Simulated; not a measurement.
SbPt: single-point calculation

- system: SbPt (P6₃/mmc, 4 atoms in the cell)
- method: DFT PBE, spin-orbit coupling, plane waves, PAW

The structure derives from an entry of the Crystallography Open Database. It belongs to a series of runs on one base structure; here: volume × 0.96, atoms carried along. Figures and captions count atoms from 1; the log counts them from 0 in places.

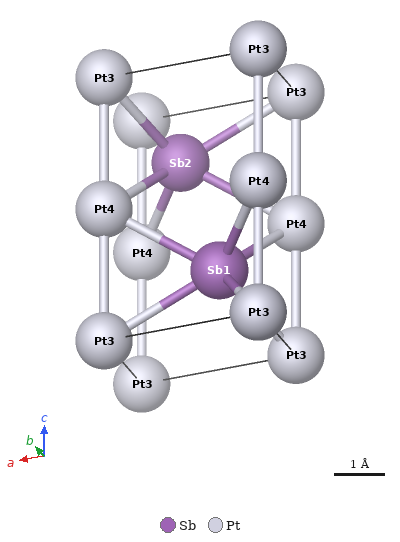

Fig. 1: The structure (ball-and-stick view of the cell of the calculation, seen at an oblique angle; atoms are numbered from 1 in the order of the input).

## Input
```yaml
crystal:
  lattice:
    - [4.0741801335, 0.0, 0.0]
    - [-2.0370900668, 3.5283434952, 0.0]
    - [0.0, 0.0, 5.3980448389]
  atoms:
    - { symbol: Sb, position: [0.3333333333, 0.6666666667, 0.25] }
    - { symbol: Sb, position: [0.6666666667, 0.3333333333, 0.75] }
    - { symbol: Pt, position: [0.0, 0.0, 0.0] }
    - { symbol: Pt, position: [0.0, 0.0, 0.5] }
basis:
  ecutwfc: 420
  ecutrho_ratio: 4
kpoints:
  mp_grid: { grid: [6, 6, 4] }
hamiltonian:
  xc: pbe
scf:
  occupations: { method: gaussian, width: 0.05 }
output:
  forces: true
  stress: true
  eigenvalues: true
  populations: true
  topological_invariants: true
magnetization:
  noncollinear: true
  spin_orbit: true
```

Command:
```bash
dft run input.yaml --threads 8 --pin off --max-ram 15360MiB --backend cpu --events-out ev --progress --plain --runs-dir out
```

## Log
```
band count auto-derived: 100 (N_el = 66.0; filled up to band 66; 80 without output.topological_invariants, output.pair_interaction, output.eigenstates.de_dk, output.active_space.bands or, under a hybrid functional, output.transmission)
Engine: dft, x86_64-unknown-linux-gnu
Pseudopotentials: kind: paw_fr
Pseudopotential: Sb, paw_fr, valence charge 15, recommended cutoff 420 eV (normal), Sb.paw#standard-fr
Pseudopotential: Pt, paw_fr, valence charge 18, recommended cutoff 420 eV (normal), Pt.paw#standard-fr
Functional definition: PBE
  parameter kappa = 0.804
  parameter beta = 0.06672455060314922
  exchange = pbe_x(kappa = kappa, mu = beta*pi^2/3)
  correlation = pbe_c(beta = beta)
non-collinear run that drives no moment, with spin-orbit: no starting moment large enough to seed its density (crystal.atoms[].spin), no starting occupations that ask for one, no magnetisation constraint and no magnetic field, so the semilocal B_xc is pinned to zero
Crystal: 4 atoms, lattice volume = 77.597 Å³
Basis set: ecut = 420 eV, 1507 PW (Γ), exchange–correlation on 60×60×80 points (8 copies of the dense FFT grid, shifted against one another)
Bands: 100, of which v1, the nominal top of the filled ones, is band 66 counted from 1 (65 counted from 0)
Symmetry: 24 space group operations + 24 with time reversal
Magnetic group: BNS 194.264 (UNI 1494), of the structure as read, at distance tolerance 4.3e-5 Å
k-points: 21 of 144
Projection manifold: j_resolved (fully-relativistic pseudo-atomic orbitals)
Non-local potential: Sb, projectors of the file, l = 0: 2, l = 1: 4, l = 2: 4, l = 3: 4
Non-local potential: Pt, projectors of the file, l = 0: 3, l = 1: 4, l = 2: 4, l = 3: 2
PAW form: soft (Blöchl's): semilocal exchange-correlation on the pseudo side does not see the compensation charge
PAW one-centre angular grid: Sb, 590 points (default); XC on 96 Gauss nodes
PAW one-centre angular grid: Pt, 590 points (default); XC on 64 Gauss nodes
Initial density: superposition of atomic densities (chi_scale 0.1, normalization cell, long waves kept (reshape's long-wave potential 0.00 eV rms))
Initial wavefunctions: pseudopotential atomic-orbital guess
Functional: x = pbe(κ = 0.804, μ = 0.2195149727645171), c = pbe(β = 0.06672455060314922)
SCF iter   1: F=—  HF=-38091.329287 eV  |F-HF|=—  |Δ(HF+E_count)|=         —  Δρ=7.69e-2  dr2=5.36e0  dr2_m=0.00e0 (ungated)  ethr=3.10e-3  |M|=0.00e0 ∫|m|=0.00e0 μB  |m|>n=0.0e0 m-floor=0.0e0 τ_xc=0.0e0  β_m=0.30  ⟨swp⟩=6.0  Hψ=4677  notcnv=0  defer=340
preconditioner: auto → Kerker (q_TF=auto, 2.656 Å⁻¹)  [metal: Δε(μ)=0.027 eV  Ē_g=13.292 eV  σ=0.050 eV  W_gap=0.28  n_scr=22 (ndim 8)  ℏωp=23.1 eV  f_vac=0.000  D(μ)=2.88/eV (n_scr^D=22)]
spin=Noncollinear: Kerker preconditioning applied to the charge; magnetization (m_x, m_y, m_z) channels mix plain (no charge-response kernel on spin).
SCF iter   2: F=—  HF=-38090.478993 eV  |F-HF|=—  |Δ(HF+E_count)|=   8.50e-1  Δρ=4.39e-2  dr2=1.51e0  dr2_m=0.00e0 (ungated)  ethr=3.10e-3  |M|=0.00e0 ∫|m|=0.00e0 μB  |m|>n=0.0e0 m-floor=0.0e0 τ_xc=0.0e0  β_m=0.47  ⟨swp⟩=2.0  Hψ=1286  notcnv=0  defer=572
preconditioner: auto → Resta (q_TF=auto, 2.656 Å⁻¹)  ε∞=3.9  [insulator: Δε(μ)=0.159 eV  Ē_g=13.471 eV  σ=0.050 eV  W_gap=0.59  n_scr=22 (ndim 8)  ℏωp=23.1 eV  f_vac=0.000  D(μ)=3.81/eV (n_scr^D=34)  ε∞_Penn≈3.9]
spin=Noncollinear: Resta preconditioning applied to the charge; magnetization (m_x, m_y, m_z) channels mix plain (no charge-response kernel on spin).
SCF iter   3: F=—  HF=-38090.190268 eV  |F-HF|=—  |Δ(HF+E_count)|=   2.89e-1  Δρ=1.04e-2  dr2=4.47e-2  dr2_m=0.00e0 (ungated)  ethr=2.29e-3  |M|=0.00e0 ∫|m|=0.00e0 μB  |m|>n=0.0e0 m-floor=0.0e0 τ_xc=0.0e0  β_m=0.73  ⟨swp⟩=2.0  Hψ=1089  notcnv=0  defer=572
SCF iter   4: F=—  HF=-38090.205070 eV  |F-HF|=—  |Δ(HF+E_count)|=   1.48e-2  Δρ=2.10e-3  dr2=3.35e-3  dr2_m=0.00e0 (ungated)  ethr=6.77e-5  |M|=0.00e0 ∫|m|=0.00e0 μB  |m|>n=0.0e0 m-floor=0.0e0 τ_xc=0.0e0  β_m=0.71  ⟨swp⟩=2.0  Hψ=1309  notcnv=0  defer=572
SCF iter   5: F=—  HF=-38090.204873 eV  |F-HF|=—  |Δ(HF+E_count)|=   1.97e-4  Δρ=8.27e-4  dr2=5.59e-4  dr2_m=0.00e0 (ungated)  ethr=5.08e-6  |M|=0.00e0 ∫|m|=0.00e0 μB  |m|>n=0.0e0 m-floor=0.0e0 τ_xc=0.0e0  β_m=0.85  ⟨swp⟩=2.2  Hψ=1383  notcnv=0  defer=572
SCF iter   6: F=—  HF=-38090.205019 eV  |F-HF|=—  |Δ(HF+E_count)|=   1.46e-4  Δρ=1.69e-4  dr2=2.23e-5  dr2_m=0.00e0 (ungated)  ethr=8.47e-7  |M|=0.00e0 ∫|m|=0.00e0 μB  |m|>n=0.0e0 m-floor=0.0e0 τ_xc=0.0e0  β_m=0.88  ⟨swp⟩=2.0  Hψ=1381  notcnv=0  defer=572
SCF iter   7: F=—  HF=-38090.205043 eV  |F-HF|=—  |Δ(HF+E_count)|=   2.42e-5  Δρ=5.44e-5  dr2=2.93e-6  dr2_m=0.00e0 (ungated)  ethr=3.37e-8  |M|=0.00e0 ∫|m|=0.00e0 μB  |m|>n=0.0e0 m-floor=0.0e0 τ_xc=0.0e0  β_m=0.94  ⟨swp⟩=2.0  Hψ=1278  notcnv=0  defer=572
SCF iter   8: F=-38090.205046 eV  HF=-38090.205046 eV  |F-HF|=1.97e-9  |Δ(HF+E_count)|=   3.14e-6  Δρ=7.93e-6  dr2=4.46e-8  dr2_m=0.00e0 (ungated)  ethr=1.52e-10  |M|=0.00e0 ∫|m|=0.00e0 μB  |m|>n=0.0e0 m-floor=0.0e0 τ_xc=0.0e0  ⟨swp⟩=10.1  Hψ=5926  notcnv=0
Converged-ψ floor refinement (derivative, response, wavefunction or occupation consumer): ⟨swp⟩=7.0  Hψ=8411  notcnv=0
SCF 1 converged in 8 iterations: F = -38090.205046 eV  dr2 = 4.46e-8
  greatest PAW one-centre occupation: 1.000 electrons in one spin orbital (limit 2), on the Pt atom at site 3 (counted from 0), in its partial waves of l = 0
NSCF: frozen V_eff on 24 k-points
SCF converged after 8 iterations
Magnetization: |M| = 0.0000 μB,  M = (+0.0000, +0.0000, +0.0000) μB
Absolute magnetization: 0.0000 μB (∫|m|)
  site 0: m = (+0.0000, +0.0000, +0.0000) μB, |m| = 0.0000 μB  (R = 1.12 Å)
  site 1: m = (+0.0000, +0.0000, +0.0000) μB, |m| = 0.0000 μB  (R = 1.12 Å)
  site 2: m = (+0.0000, +0.0000, +0.0000) μB, |m| = 0.0000 μB  (R = 1.11 Å)
  site 3: m = (+0.0000, +0.0000, +0.0000) μB, |m| = 0.0000 μB  (R = 1.11 Å)
Free energy (F): -38090.205046 eV
Harris-Foulkes:  -38090.205046 eV  (|F-HF|=1.97e-9)
Internal energy: -38090.204009 eV  (E = F + TS)
E sigma→0 (E₀):  -38090.204527 eV
Entropy (-TS):   -0.001038 eV (-0.259 meV/atom)
Fermi energy:    18.007949 eV
--- Per-component energies (eV) ---
  E_band       = -613.027670
  E_kinetic    = 1703.762411
  E_local      = -6488.313630  (includes V_loc(G=0)·N_el)
  E_nonlocal   = 1105.125472
  E_hartree    = 2719.453864
  E_xc         = -806.818196
  E_vxc        = -806.810532  (∫ρ·V_xc dr)
  E_paw        = -28122.224220  (= ΣΔE_a)
  E_vpaw       = -1565.683167  (= ΣTr[D̂ρ^β])
  E_aug_tail   = 0.000321  (compensation charges beyond the density's cutoff)
  E_ewald      = -8201.190032
  E_smearing   = -0.001038  (= −TS)
  E_closure    = 0.000000  (closes the sum)
  Σ components = -38090.205046   (vs F -38090.205046, Δ=0.00e0)
--- Forces (eV/Å), atoms counted from 1 ---
  atom   1  Sb     0.00000000    -0.00000000    -0.00000000
  atom   2  Sb    -0.00000000     0.00000000     0.00000000
  atom   3  Pt    -0.00000000     0.00000000    -0.00000000
  atom   4  Pt    -0.00000000     0.00000000     0.00000000
  max |Σ_I F_I| component: 2.37e-30 eV/Å
--- Stress (GPa, compression-positive) ---
       15.201684      -0.000000       0.000000
       -0.000000      15.201684       0.000000
        0.000000       0.000000      18.067584
  P = ⅓ Tr σ = 16.1570 GPa (161.570 kbar)
--- Band table (eV; the first three rows and the last of 21) ---
  k-point 0: bands = ["-80.9922", "-80.9922", "-80.9751", "-80.9751", "-46.3838", "-46.3838", "-46.3352", "-46.3352", "-31.6008", "-31.6008", "-31.4363", "-31.4363", "-31.3906", "-31.3906", "-31.3206", "-31.3206", "-12.5241", "-12.5241", "-12.5102", "-12.5102", "-12.5077", "-12.5077", "-12.4864", "-12.4864", "-11.2907", "-11.2907", "-11.2884", "-11.2884", "-11.2811", "-11.2811", "-11.2653", "-11.2653", "-11.2520", "-11.2520", "-11.2481", "-11.2481", "4.4570", "4.4570", "8.6841", "8.6841", "10.3829", "10.3829", "11.3176", "11.3176", "11.3347", "11.3347", "11.4240", "11.4240", "12.7330", "12.7330", "13.0516", "13.0516", "13.6903", "13.6903", "14.4023", "14.4023", "15.2882", "15.2882", "15.8133", "15.8133", "17.0735", "17.0735", "18.1553", "18.1553", "18.7159", "18.7159", "20.1244", "20.1244", "20.3166", "20.3166", "21.5500", "21.5500", "21.7319", "21.7319", "22.0562", "22.0562", "22.8141", "22.8141", "23.3971", "23.3971", "24.6594", "24.6594", "26.5968", "26.5968", "26.6026", "26.6026", "27.1500", "27.1500", "28.4262", "28.4262", "28.6334", "28.6334", "28.7526", "28.7526", "29.1513", "29.1513", "30.4944", "30.4944", "30.8227", "30.8227"]
  k-point 1: bands = ["-80.9897", "-80.9897", "-80.9776", "-80.9776", "-46.3766", "-46.3766", "-46.3422", "-46.3422", "-31.5607", "-31.5607", "-31.4296", "-31.4296", "-31.3973", "-31.3973", "-31.3626", "-31.3626", "-12.5217", "-12.5217", "-12.5101", "-12.5101", "-12.5067", "-12.5067", "-12.4898", "-12.4898", "-11.2881", "-11.2881", "-11.2845", "-11.2845", "-11.2834", "-11.2834", "-11.2621", "-11.2621", "-11.2544", "-11.2544", "-11.2532", "-11.2532", "4.8027", "4.8027", "7.3220", "7.3220", "11.5654", "11.5654", "11.6113", "11.6113", "11.8684", "11.8684", "11.8957", "11.8957", "12.7373", "12.7373", "13.2978", "13.2978", "13.5676", "13.5676", "13.6906", "13.6906", "14.7197", "14.7197", "15.0379", "15.0379", "17.2977", "17.2977", "18.0713", "18.0713", "18.8451", "18.8451", "19.1217", "19.1217", "21.2286", "21.2286", "21.3255", "21.3255", "21.3614", "21.3614", "23.0555", "23.0555", "23.1285", "23.1285", "23.6550", "23.6550", "24.3078", "24.3078", "25.2591", "25.2591", "25.6754", "25.6754", "25.7448", "25.7448", "28.5462", "28.5462", "29.3760", "29.3760", "29.6618", "29.6618", "30.8160", "30.8160", "31.7922", "31.7922", "31.9317", "31.9317"]
  k-point 2: bands = ["-80.9837", "-80.9837", "-80.9837", "-80.9837", "-46.3594", "-46.3594", "-46.3594", "-46.3594", "-31.4627", "-31.4627", "-31.4627", "-31.4627", "-31.4135", "-31.4135", "-31.4135", "-31.4135", "-12.5159", "-12.5159", "-12.5159", "-12.5159", "-12.4982", "-12.4982", "-12.4982", "-12.4982", "-11.2866", "-11.2866", "-11.2866", "-11.2866", "-11.2695", "-11.2695", "-11.2695", "-11.2695", "-11.2568", "-11.2568", "-11.2568", "-11.2568", "5.7981", "5.7981", "5.7981", "5.7981", "12.2003", "12.2003", "12.2003", "12.2003", "12.3643", "12.3643", "12.3643", "12.3643", "12.8406", "12.8406", "12.8406", "12.8406", "13.9922", "13.9922", "13.9922", "13.9922", "14.0280", "14.0280", "14.0280", "14.0280", "16.7073", "16.7073", "16.7073", "16.7073", "20.0381", "20.0381", "20.0381", "20.0381", "20.5074", "20.5074", "20.5074", "20.5074", "23.1060", "23.1060", "23.1060", "23.1060", "23.7730", "23.7730", "23.7730", "23.7730", "24.0482", "24.0482", "24.0482", "24.0482", "24.4044", "24.4044", "24.4044", "24.4044", "31.0505", "31.0505", "31.0505", "31.0505", "31.1360", "31.1360", "31.1360", "31.1360", "31.3729", "31.3729", "31.3729", "31.3729"]
  k-point 20: bands = ["-80.9836", "-80.9836", "-80.9836", "-80.9836", "-46.3598", "-46.3598", "-46.3596", "-46.3596", "-31.4636", "-31.4636", "-31.4632", "-31.4632", "-31.4173", "-31.4173", "-31.4161", "-31.4161", "-12.5146", "-12.5146", "-12.5130", "-12.5130", "-12.4967", "-12.4967", "-12.4958", "-12.4958", "-11.2789", "-11.2789", "-11.2775", "-11.2775", "-11.2771", "-11.2771", "-11.2710", "-11.2710", "-11.2534", "-11.2534", "-11.2489", "-11.2489", "7.3051", "7.3051", "7.4085", "7.4085", "11.3147", "11.3147", "11.4524", "11.4524", "11.5363", "11.5363", "11.7014", "11.7014", "12.6013", "12.6013", "12.8566", "12.8566", "13.4493", "13.4493", "13.6942", "13.6942", "13.9571", "13.9571", "14.4578", "14.4578", "15.6399", "15.6399", "15.8124", "15.8124", "15.8851", "15.8851", "16.0988", "16.0988", "22.2238", "22.2238", "22.2826", "22.2826", "23.5647", "23.5647", "23.7976", "23.7976", "23.9733", "23.9733", "24.4962", "24.4962", "26.6089", "26.6089", "26.7609", "26.7609", "26.8903", "26.8903", "27.0961", "27.0961", "28.7270", "28.7270", "28.8960", "28.8960", "33.7367", "33.7367", "34.1168", "34.1168", "34.1767", "34.1767", "34.2863", "34.2863"]
--- Löwdin populations: 4 sites ---
  site symbol       q [e]
     0     Sb     14.9548
     1     Sb     14.9548
     2     Pt     17.8525
     3     Pt     17.8525
  spilling = 0.005838 (of n_electrons = 66.000000)
--- Topological invariants of the lowest 66 bands, as many as the electrons (of this functional, at the state reached) ---
  no Z2 indices: the filled and the empty bands touch
  bands 66 and 67 are not found separated in these cells of the mesh, within one of each symmetry-equivalent set of those that the search began with, neighbours on one line: 14
    smallest gap kept 0 eV, known to 9.5e-4 eV, at k = (0.3333, 0.6667, 0.5000) in reciprocal vectors, cells: 14
  smallest direct gap kept (no minimum is searched for): 0 eV, known to 9.5e-4 eV, at k = (0.0000, 0.0000, -0.5000) in reciprocal vectors
  plane       ν
  k1 = 0      –   in a cell that reaches it, or an image of one, bands 66 and 67 touch: smallest gap kept 0 eV, known to 9.5e-4 eV, at k = (0.0000, 0.0000, 0.5000) in reciprocal vectors
  k1 = 1/2    –   in a cell that reaches it, or an image of one, bands 66 and 67 touch: smallest gap kept 0 eV, known to 9.5e-4 eV, at k = (0.0000, 0.6667, 0.5000) in reciprocal vectors
  k2 = 0      –   in a cell that reaches it, or an image of one, bands 66 and 67 touch: smallest gap kept 0 eV, known to 9.5e-4 eV, at k = (0.0000, 0.0000, 0.5000) in reciprocal vectors
  k2 = 1/2    –   in a cell that reaches it, or an image of one, bands 66 and 67 touch: smallest gap kept 0 eV, known to 9.5e-4 eV, at k = (0.0000, 0.6667, 0.5000) in reciprocal vectors
  k3 = 0      1
  k3 = 1/2    –   in a cell that reaches it, or an image of one, bands 66 and 67 touch: smallest gap kept 0 eV, known to 9.5e-4 eV, at k = (0.0000, 0.0000, 0.5000) in reciprocal vectors
```

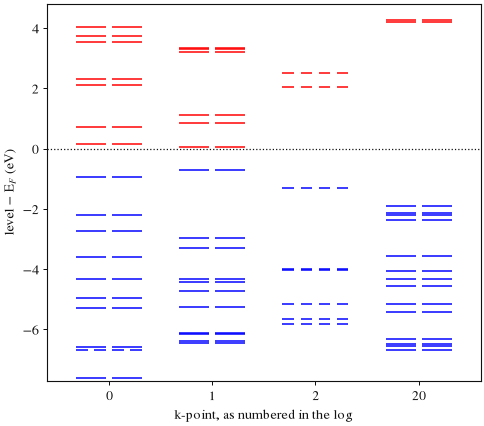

Fig. 2: Kohn–Sham levels near the Fermi level (dotted) at the few k-points that the log prints; levels within 0.02 eV of each other stand side by side. The system is metallic on the full mesh.

## Summary

- outcome: converged
- space group (tolerance 0.01 Å): P6₃/mmc (194)
- electrons treated: 66
- free energy: −38090.2050 eV
- Fermi energy: 18.008 eV
- gap on the k-point mesh: none (metallic)
- net moment of the cell: 0.00 μB
- integrated absolute moment: 0.00 μB
- pressure: 16.16 GPa
- largest force (length of the vector): under 0.001 eV/Å
- hardware: 8 threads of AMD EPYC (Zen 5), 32 GiB of memory available, shared host
- wall time: 2.4 min (CPU time 16 min)
- peak memory: 2 GiB

## Remarks

The cell is under a pressure of 16.2 GPa at this level, so it is not at its equilibrium volume.
